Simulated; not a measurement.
# C₂H₃BFN: a few dozen steps of dynamics

Aim: follow C₂H₃BFN for 20 steps with a Nosé-Hoover thermostat (300 K) and see how far bonds stretch and how energy moves between motion and potential.

The runs use an electronic-structure code, Gaussian basis; r2SCAN/6-31G* with rVV10 dispersion.

**1. Structure used throughout**

The structure was relaxed beforehand with PBE0-D4/def2-TZVP.

SMILES `F/C=C1/BN1`, 8 atoms, charge 0, spin multiplicity 1.

Atoms are counted from 1 here; the program's logs count them from 0.

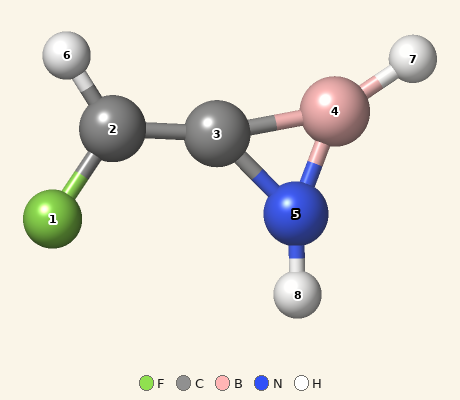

The geometry (fluorine green, carbon grey, boron pink, nitrogen blue, hydrogen white); atoms are numbered from 1 in the order of the file.

Coordinates:

```
F    -0.5612    0.5039    2.1722
C     0.1572    0.8943    1.0912
C     0.1506    0.1911   -0.0195
B     0.3596   -0.3648   -1.4066
N    -0.4448   -0.9918   -0.4998
H     0.7091    1.8091    1.2457
H     0.7908   -0.4103   -2.5044
H    -1.0693   -1.6887   -0.1346
```

**2. The run**

Input file in.yaml:

```yaml
crystal:
  periodic: [false, false, false]
  atoms:
    - {symbol: F, position_ang: [-0.561213, 0.503889, 2.172248]}
    - {symbol: C, position_ang: [0.157150, 0.894293, 1.091189]}
    - {symbol: C, position_ang: [0.150643, 0.191133, -0.019534]}
    - {symbol: B, position_ang: [0.359576, -0.364754, -1.406556]}
    - {symbol: N, position_ang: [-0.444788, -0.991758, -0.499845]}
    - {symbol: H, position_ang: [0.709121, 1.809147, 1.245667]}
    - {symbol: H, position_ang: [0.790784, -0.410309, -2.504382]}
    - {symbol: H, position_ang: [-1.069273, -1.688740, -0.134587]}
basis:
  gaussian: {orbitals: "6-31G*"}
hamiltonian: {xc: {name: r2SCAN}, dispersion: rvv10}
md: {timestep: 1 fs, n_steps: 20, ensemble: nvt_nose_hoover, temperature: 300, initial_velocities: maxwell_boltzmann, seed: 559}
```

Run with:

```
> dft run in.yaml --threads 2 --pin off --events-out ev --progress --plain --max-ram 4352MiB
```

Output:

```text
Functional definition: r2SCAN+rVV10
  name "r2SCAN+rVV10"
  cite "Furness, Kaplan, Ning, Perdew & Sun, J. Phys. Chem. Lett. 11, 8208 (2020) doi:10.1021/acs.jpclett.0c02405"
  cite "Furness, Kaplan, Ning, Perdew & Sun, J. Phys. Chem. Lett. 11, 9248 (2020) doi:10.1021/acs.jpclett.0c03077"
  cite "Vydrov & Van Voorhis, J. Chem. Phys. 133, 244103 (2010) doi:10.1063/1.3521275"
  cite "Sabatini, Gorni & de Gironcoli, Phys. Rev. B 87, 041108(R) (2013) doi:10.1103/PhysRevB.87.041108"
  cite "Ning et al., Phys. Rev. B 106, 075422 (2022) doi:10.1103/PhysRevB.106.075422"
  parent "r2scan"
  parameter k0 = 0.174
  parameter k1 = 0.065
  parameter a1 = 4.9479
  exchange = r2scan_x(k0 = k0, k1 = k1, a1 = a1)
  correlation = r2scan_c + rvv10(11.95, 0.0093)
903 factors; their error is unknown
mean field evaluation 1: about -6993.3984 eV, gradient 4.9e1 eV
mean field evaluation 2: about -6984.4185 eV, gradient 7.7e1 eV
mean field evaluation 4: about -6998.5103 eV, gradient 4.9e0 eV
mean field evaluation 8: about -6998.5808 eV, gradient 2.4e-1 eV
mean field evaluation 16: about -6998.5111 eV, gradient 2.6e-4 eV
mean field -6998.51113427 eV, -257.1905404232 hartree, gradient 2.4e-5 eV, S^2 0.000000; 0 other end points of the search recorded, 0 dependent functions left out
the calculation of the forces begins
reference -6998.51114005 eV, -257.1905406356 hartree; 18, 18 occupied and 63, 63 virtual orbitals, 903 factors
md step     0: t =     0.00 fs  T =   300.0 K  F+E_penalty+E_count = -6998.51113427 eV  E_kin = 0.232668 eV  conserved = -6998.27846627 eV  (29 SCF iters)
these checks for a lower state are left out or cut short: starts, cluster_reference, orbital_swaps, neighbouring_geometries, increment
903 factors; their error is unknown
mean field -6998.47768558 eV, -257.1893112065 hartree, gradient 1.7e-5 eV, S^2 0.000000; 0 other end points of the search recorded, 0 dependent functions left out
the calculation of the forces begins
reference -6998.47769139 eV, -257.1893114200 hartree; 18, 18 occupied and 63, 63 virtual orbitals, 903 factors
md step     1: t =     1.00 fs  T =   260.5 K  F+E_penalty+E_count = -6998.47768558 eV  E_kin = 0.202019 eV  conserved = -6998.27566677 eV  (32 SCF iters)
these checks for a lower state are left out or cut short: starts, cluster_reference, orbital_swaps, neighbouring_geometries, increment
903 factors; their error is unknown
mean field evaluation 32: about -6998.4129 eV, gradient 1.7e-5 eV
mean field -6998.41289152 eV, -257.1869300687 hartree, gradient 1.7e-5 eV, S^2 0.000000; 0 other end points of the search recorded, 0 dependent functions left out
the calculation of the forces begins
reference -6998.41289735 eV, -257.1869302829 hartree; 18, 18 occupied and 63, 63 virtual orbitals, 903 factors
md step     2: t =     2.00 fs  T =   181.9 K  F+E_penalty+E_count = -6998.41289152 eV  E_kin = 0.141104 eV  conserved = -6998.27179296 eV  (32 SCF iters)
these checks for a lower state are left out or cut short: starts, cluster_reference, orbital_swaps, neighbouring_geometries, increment
903 factors; their error is unknown
mean field -6998.37452946 eV, -257.1855202891 hartree, gradient 1.8e-5 eV, S^2 0.000000; 0 other end points of the search recorded, 0 dependent functions left out
the calculation of the forces begins
reference -6998.37453530 eV, -257.1855205035 hartree; 18, 18 occupied and 63, 63 virtual orbitals, 903 factors
md step     3: t =     3.00 fs  T =   134.2 K  F+E_penalty+E_count = -6998.37452946 eV  E_kin = 0.104113 eV  conserved = -6998.27043499 eV  (32 SCF iters)
these checks for a lower state are left out or cut short: starts, cluster_reference, orbital_swaps, neighbouring_geometries, increment
903 factors; their error is unknown
mean field -6998.38385004 eV, -257.1858628141 hartree, gradient 1.7e-5 eV, S^2 0.000000; 0 other end points of the search recorded, 0 dependent functions left out
the calculation of the forces begins
reference -6998.38385586 eV, -257.1858630280 hartree; 18, 18 occupied and 63, 63 virtual orbitals, 903 factors
md step     4: t =     4.00 fs  T =   143.9 K  F+E_penalty+E_count = -6998.38385004 eV  E_kin = 0.111572 eV  conserved = -6998.27231988 eV  (32 SCF iters)
these checks for a lower state are left out or cut short: starts, cluster_reference, orbital_swaps, neighbouring_geometries, increment
903 factors; their error is unknown
mean field -6998.41188900 eV, -257.1868932269 hartree, gradient 1.8e-5 eV, S^2 0.000000; 0 other end points of the search recorded, 0 dependent functions left out
the calculation of the forces begins
reference -6998.41189480 eV, -257.1868934399 hartree; 18, 18 occupied and 63, 63 virtual orbitals, 903 factors
md step     5: t =     5.00 fs  T =   175.3 K  F+E_penalty+E_count = -6998.41188900 eV  E_kin = 0.135948 eV  conserved = -6998.27602254 eV  (32 SCF iters)
these checks for a lower state are left out or cut short: starts, cluster_reference, orbital_swaps, neighbouring_geometries, increment
903 factors; their error is unknown
mean field -6998.40488943 eV, -257.1866359973 hartree, gradient 1.8e-5 eV, S^2 0.000000; 0 other end points of the search recorded, 0 dependent functions left out
the calculation of the forces begins
reference -6998.40489519 eV, -257.1866362091 hartree; 18, 18 occupied and 63, 63 virtual orbitals, 903 factors
md step     6: t =     6.00 fs  T =   164.5 K  F+E_penalty+E_count = -6998.40488943 eV  E_kin = 0.127570 eV  conserved = -6998.27745374 eV  (32 SCF iters)
these checks for a lower state are left out or cut short: starts, cluster_reference, orbital_swaps, neighbouring_geometries, increment
903 factors; their error is unknown
mean field evaluation 64: about -6998.3485 eV, gradient 3.7e-1 eV
mean field -6998.34874267 eV, -257.1845726418 hartree, gradient 1.8e-5 eV, S^2 0.000000; 0 other end points of the search recorded, 0 dependent functions left out
the calculation of the forces begins
reference -6998.34874840 eV, -257.1845728526 hartree; 18, 18 occupied and 63, 63 virtual orbitals, 903 factors
md step     7: t =     7.00 fs  T =    98.1 K  F+E_penalty+E_count = -6998.34874267 eV  E_kin = 0.076108 eV  conserved = -6998.27281909 eV  (32 SCF iters)
these checks for a lower state are left out or cut short: starts, cluster_reference, orbital_swaps, neighbouring_geometries, increment
903 factors; their error is unknown
mean field -6998.31352828 eV, -257.1832785370 hartree, gradient 1.8e-5 eV, S^2 0.000000; 0 other end points of the search recorded, 0 dependent functions left out
the calculation of the forces begins
reference -6998.31353400 eV, -257.1832787474 hartree; 18, 18 occupied and 63, 63 virtual orbitals, 903 factors
md step     8: t =     8.00 fs  T =    58.0 K  F+E_penalty+E_count = -6998.31352828 eV  E_kin = 0.044991 eV  conserved = -6998.26876025 eV  (32 SCF iters)
these checks for a lower state are left out or cut short: starts, cluster_reference, orbital_swaps, neighbouring_geometries, increment
903 factors; their error is unknown
mean field -6998.35349078 eV, -257.1847471318 hartree, gradient 1.8e-5 eV, S^2 0.000000; 0 other end points of the search recorded, 0 dependent functions left out
the calculation of the forces begins
reference -6998.35349652 eV, -257.1847473427 hartree; 18, 18 occupied and 63, 63 virtual orbitals, 903 factors
md step     9: t =     9.00 fs  T =   103.4 K  F+E_penalty+E_count = -6998.35349078 eV  E_kin = 0.080190 eV  conserved = -6998.27357338 eV  (32 SCF iters)
these checks for a lower state are left out or cut short: starts, cluster_reference, orbital_swaps, neighbouring_geometries, increment
903 factors; their error is unknown
mean field -6998.40375125 eV, -257.1865941700 hartree, gradient 1.8e-5 eV, S^2 0.000000; 0 other end points of the search recorded, 0 dependent functions left out
the calculation of the forces begins
reference -6998.40375702 eV, -257.1865943819 hartree; 18, 18 occupied and 63, 63 virtual orbitals, 903 factors
md step    10: t =    10.00 fs  T =   163.0 K  F+E_penalty+E_count = -6998.40375125 eV  E_kin = 0.126409 eV  conserved = -6998.27771011 eV  (31 SCF iters)
these checks for a lower state are left out or cut short: starts, cluster_reference, orbital_swaps, neighbouring_geometries, increment
903 factors; their error is unknown
mean field evaluation 96: about -6998.4008 eV, gradient 1.9e-5 eV
mean field -6998.40078677 eV, -257.1864852275 hartree, gradient 1.9e-5 eV, S^2 0.000000; 0 other end points of the search recorded, 0 dependent functions left out
the calculation of the forces begins
reference -6998.40079257 eV, -257.1864854406 hartree; 18, 18 occupied and 63, 63 virtual orbitals, 903 factors
md step    11: t =    11.00 fs  T =   162.2 K  F+E_penalty+E_count = -6998.40078677 eV  E_kin = 0.125803 eV  conserved = -6998.27547976 eV  (32 SCF iters)
these checks for a lower state are left out or cut short: starts, cluster_reference, orbital_swaps, neighbouring_geometries, increment
903 factors; their error is unknown
mean field -6998.36985659 eV, -257.1853485641 hartree, gradient 1.9e-5 eV, S^2 0.000000; 0 other end points of the search recorded, 0 dependent functions left out
the calculation of the forces begins
reference -6998.36986241 eV, -257.1853487781 hartree; 18, 18 occupied and 63, 63 virtual orbitals, 903 factors
md step    12: t =    12.00 fs  T =   127.1 K  F+E_penalty+E_count = -6998.36985659 eV  E_kin = 0.098561 eV  conserved = -6998.27191580 eV  (32 SCF iters)
these checks for a lower state are left out or cut short: starts, cluster_reference, orbital_swaps, neighbouring_geometries, increment
903 factors; their error is unknown
mean field -6998.36273228 eV, -257.1850867506 hartree, gradient 1.9e-5 eV, S^2 0.000000; 0 other end points of the search recorded, 0 dependent functions left out
the calculation of the forces begins
reference -6998.36273811 eV, -257.1850869649 hartree; 18, 18 occupied and 63, 63 virtual orbitals, 903 factors
md step    13: t =    13.00 fs  T =   119.5 K  F+E_penalty+E_count = -6998.36273228 eV  E_kin = 0.092691 eV  conserved = -6998.27077848 eV  (32 SCF iters)
these checks for a lower state are left out or cut short: starts, cluster_reference, orbital_swaps, neighbouring_geometries, increment
903 factors; their error is unknown
mean field -6998.39745057 eV, -257.1863626242 hartree, gradient 1.9e-5 eV, S^2 0.000000; 0 other end points of the search recorded, 0 dependent functions left out
the calculation of the forces begins
reference -6998.39745639 eV, -257.1863628381 hartree; 18, 18 occupied and 63, 63 virtual orbitals, 903 factors
md step    14: t =    14.00 fs  T =   162.4 K  F+E_penalty+E_count = -6998.39745057 eV  E_kin = 0.125954 eV  conserved = -6998.27238115 eV  (32 SCF iters)
these checks for a lower state are left out or cut short: starts, cluster_reference, orbital_swaps, neighbouring_geometries, increment
903 factors; their error is unknown
mean field -6998.44955614 eV, -257.1882774687 hartree, gradient 1.9e-5 eV, S^2 0.000000; 0 other end points of the search recorded, 0 dependent functions left out
the calculation of the forces begins
reference -6998.44956194 eV, -257.1882776816 hartree; 18, 18 occupied and 63, 63 virtual orbitals, 903 factors
md step    15: t =    15.00 fs  T =   225.9 K  F+E_penalty+E_count = -6998.44955614 eV  E_kin = 0.175196 eV  conserved = -6998.27546121 eV  (32 SCF iters)
these checks for a lower state are left out or cut short: starts, cluster_reference, orbital_swaps, neighbouring_geometries, increment
903 factors; their error is unknown
mean field evaluation 128: about -6998.4730 eV, gradient 1.9e-4 eV
mean field -6998.47300168 eV, -257.1891390764 hartree, gradient 1.9e-5 eV, S^2 0.000000; 0 other end points of the search recorded, 0 dependent functions left out
the calculation of the forces begins
reference -6998.47300744 eV, -257.1891392881 hartree; 18, 18 occupied and 63, 63 virtual orbitals, 903 factors
md step    16: t =    16.00 fs  T =   253.8 K  F+E_penalty+E_count = -6998.47300168 eV  E_kin = 0.196861 eV  conserved = -6998.27751860 eV  (32 SCF iters)
these checks for a lower state are left out or cut short: starts, cluster_reference, orbital_swaps, neighbouring_geometries, increment
903 factors; their error is unknown
mean field -6998.44258740 eV, -257.1880213722 hartree, gradient 1.9e-5 eV, S^2 0.000000; 0 other end points of the search recorded, 0 dependent functions left out
the calculation of the forces begins
reference -6998.44259313 eV, -257.1880215828 hartree; 18, 18 occupied and 63, 63 virtual orbitals, 903 factors
md step    17: t =    17.00 fs  T =   218.4 K  F+E_penalty+E_count = -6998.44258740 eV  E_kin = 0.169413 eV  conserved = -6998.27483240 eV  (32 SCF iters)
these checks for a lower state are left out or cut short: starts, cluster_reference, orbital_swaps, neighbouring_geometries, increment
903 factors; their error is unknown
mean field -6998.40246584 eV, -257.1865469322 hartree, gradient 1.9e-5 eV, S^2 0.000000; 0 other end points of the search recorded, 0 dependent functions left out
the calculation of the forces begins
reference -6998.40247156 eV, -257.1865471422 hartree; 18, 18 occupied and 63, 63 virtual orbitals, 903 factors
903 factors; their error is unknown
mean field evaluation 160: about -6998.4709 eV, gradient 2.4e-1 eV
mean field -6998.40246584 eV, -257.1865469322 hartree, gradient 1.9e-5 eV, S^2 0.000000; 1 other end points of the search recorded, 0 dependent functions left out
the calculation of the forces begins
reference -6998.40247156 eV, -257.1865471422 hartree; 18, 18 occupied and 63, 63 virtual orbitals, 903 factors
md step    18: t =    18.00 fs  T =   173.1 K  F+E_penalty+E_count = -6998.40246584 eV  E_kin = 0.134242 eV  conserved = -6998.27012197 eV  (51 SCF iters)
these checks for a lower state are left out or cut short: starts, cluster_reference, orbital_swaps, neighbouring_geometries, increment
903 factors; their error is unknown
mean field -6998.41619707 eV, -257.1870515454 hartree, gradient 1.9e-5 eV, S^2 0.000000; 0 other end points of the search recorded, 0 dependent functions left out
the calculation of the forces begins
reference -6998.41620279 eV, -257.1870517557 hartree; 18, 18 occupied and 63, 63 virtual orbitals, 903 factors
md step    19: t =    19.00 fs  T =   187.7 K  F+E_penalty+E_count = -6998.41619707 eV  E_kin = 0.145610 eV  conserved = -6998.27271827 eV  (33 SCF iters)
these checks for a lower state are left out or cut short: starts, cluster_reference, orbital_swaps, neighbouring_geometries, increment
903 factors; their error is unknown
mean field -6998.44948631 eV, -257.1882749024 hartree, gradient 1.9e-5 eV, S^2 0.000000; 0 other end points of the search recorded, 0 dependent functions left out
the calculation of the forces begins
reference -6998.44949206 eV, -257.1882751138 hartree; 18, 18 occupied and 63, 63 virtual orbitals, 903 factors
903 factors; their error is unknown
mean field evaluation 192: about -6998.4495 eV, gradient 1.9e-5 eV
mean field -6998.44948631 eV, -257.1882749024 hartree, gradient 1.9e-5 eV, S^2 0.000000; 1 other end points of the search recorded, 0 dependent functions left out
the calculation of the forces begins
reference -6998.44949206 eV, -257.1882751138 hartree; 18, 18 occupied and 63, 63 virtual orbitals, 903 factors
md step    20: t =    20.00 fs  T =   225.4 K  F+E_penalty+E_count = -6998.44948631 eV  E_kin = 0.174782 eV  conserved = -6998.27711591 eV  (51 SCF iters)
Total energy: -6998.44949206 eV, -257.1882751138 hartree
Atom 0 at    -0.589337     0.524335     2.199271 Å, force     0.576846     0.245990    -0.771940 eV/Å
Atom 1 at     0.180182     0.912952     1.099899 Å, force    -1.042481    -1.826280    -0.327342 eV/Å
Atom 2 at     0.184935     0.170692    -0.022770 Å, force     0.055631     0.482426     0.687738 eV/Å
Atom 3 at     0.328329    -0.344112    -1.432601 Å, force     0.296275     0.130438    -0.346389 eV/Å
Atom 4 at    -0.419851    -1.045580    -0.520497 Å, force    -0.645491     0.183443     1.027955 eV/Å
Atom 5 at     0.755994     1.786411     1.295287 Å, force     0.338643     0.614497     0.007600 eV/Å
Atom 6 at     0.702899    -0.315239    -2.565104 Å, force    -0.098113    -0.054630     0.179145 eV/Å
Atom 7 at    -1.192670    -1.598674    -0.131741 Å, force     0.518690     0.224116    -0.456767 eV/Å
Dipole moment:    -0.077924    -0.187057    -0.309206 e Å
```

It took 46 s on 2 threads of Intel Xeon Platinum 8488C, shared host.

**3. The trajectory**

Every 1 steps, with energies from the start:

| time (fs) | T (K) | potential (meV) | conserved (meV) | C2–H6 (Å) |
| --- | --- | --- | --- | --- |
| 0.0 | 300 | 0.0 | 0.00 | 1.080 |
| 1.0 | 260 | 33.4 | 2.80 | 1.119 |
| 2.0 | 182 | 98.2 | 6.67 | 1.147 |
| 3.0 | 134 | 136.6 | 8.03 | 1.155 |
| 4.0 | 144 | 127.3 | 6.15 | 1.142 |
| 5.0 | 175 | 99.2 | 2.44 | 1.111 |
| 6.0 | 164 | 106.2 | 1.01 | 1.070 |
| 7.0 | 98 | 162.4 | 5.65 | 1.035 |
| 8.0 | 58 | 197.6 | 9.71 | 1.020 |
| 9.0 | 103 | 157.6 | 4.89 | 1.034 |
| 10.0 | 163 | 107.4 | 0.76 | 1.069 |
| 11.0 | 162 | 110.3 | 2.99 | 1.109 |
| 12.0 | 127 | 141.3 | 6.55 | 1.141 |
| 13.0 | 120 | 148.4 | 7.69 | 1.154 |
| 14.0 | 162 | 113.7 | 6.08 | 1.146 |
| 15.0 | 226 | 61.6 | 3.00 | 1.118 |
| 16.0 | 254 | 38.1 | 0.95 | 1.079 |
| 17.0 | 218 | 68.5 | 3.63 | 1.042 |
| 18.0 | 173 | 108.7 | 8.34 | 1.023 |
| 19.0 | 188 | 94.9 | 5.75 | 1.032 |
| 20.0 | 225 | 61.6 | 1.35 | 1.064 |

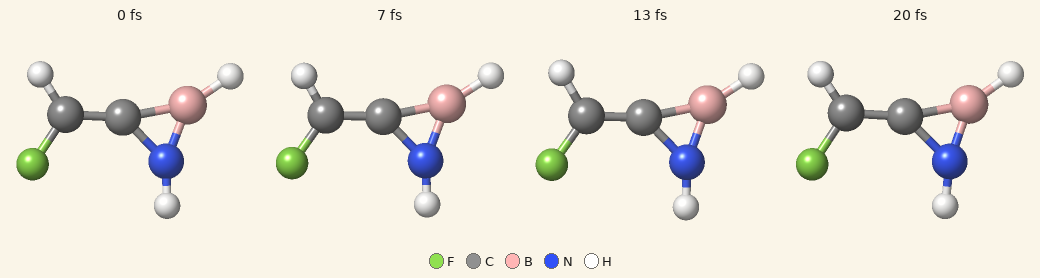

Four frames; sticks are those of the first frame.

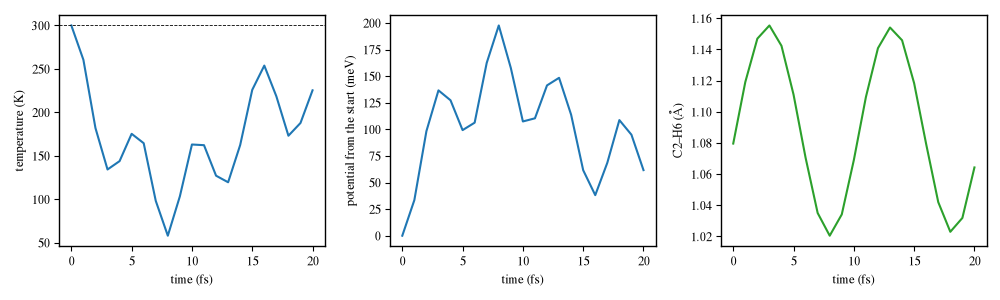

Temperature (the set value dashed), potential energy and the bond that swings most.

Positions (Å) and forces (eV/Å) at 20.0 fs:

```xyz
8

F    -0.589    0.524    2.199    0.577    0.246   -0.772
C     0.180    0.913    1.100   -1.042   -1.826   -0.327
C     0.185    0.171   -0.023    0.056    0.482    0.688
B     0.328   -0.344   -1.433    0.296    0.130   -0.346
N    -0.420   -1.046   -0.520   -0.645    0.183    1.028
H     0.756    1.786    1.295    0.339    0.614    0.008
H     0.703   -0.315   -2.565   -0.098   -0.055    0.179
H    -1.193   -1.599   -0.132    0.519    0.224   -0.457
```

**4. Results**

| quantity | value |
| --- | --- |
| length | 20 steps of 1.0 fs |
| temperature, first and last frame | 300, 225 K |
| temperature, second half | mean 184 K, from 120 to 254 K |
| swing of the potential | 198 meV |
| largest change of the conserved energy | 9.71 meV |
| range of C2–H6 | 1.020 to 1.155 Å |

**Reading.** From 300 K at the start the temperature swings between 58 and 300 K: with 8 atoms there is no steady value. The conserved energy moves by 9.71 meV, 4.9 % of the potential's swing. C2–H6 swings most, by 0.13 Å; no bond breaks. A run of 20 fs gives no averages.
